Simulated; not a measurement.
# 1H-MoS₂ monolayer compressed by 4 %: simulated valence spectra at two photon energies

1H-MoS₂ monolayer compressed by 4 %, a = 3.042 Å in the plane. Computed with PBEsol (a plane-wave cutoff of 420 eV and 12 × 12 × 1 k-points). Each shell's density of states is weighted with its atomic cross section and its angular factor (linearly polarised light, analyser at 0°) and broadened (Gaussian of 0.6 eV, Lorentzian of 0.2 eV). Atoms further below the surface count less.

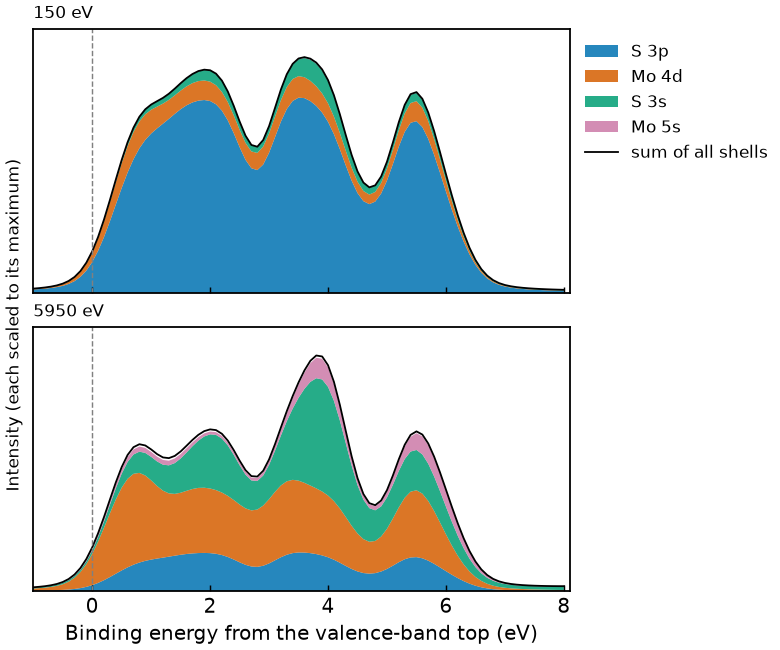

At 150 eV the plotted intensity is mostly S 3p (84 %) with Mo 4d (11 %). At 5950 eV the plotted intensity is a mix of Mo 4d (42 %), S 3s (31 %) and S 3p (20 %). The share of Mo 4d grows the most on going to the higher photon energy. Between 150 and 5950 eV the cross section per electron falls by a factor of 28000 for S 3p and of 5900 for Mo 4d. Another strong line lies outside the plot: S 3s at 12.3 eV.

The levels are Kohn–Sham ones, so measured peaks can lie elsewhere, and satellites and background are missing.

Cost of the run (SCF, states at listed k-points and DOS, PBEsol, MoS2, 3 atoms, k-mesh 12×12×1, cutoff 420 eV): 16 s of wall time on 4 threads of Intel Xeon at 2.50GHz (Skylake/Cascade Lake), shared host.
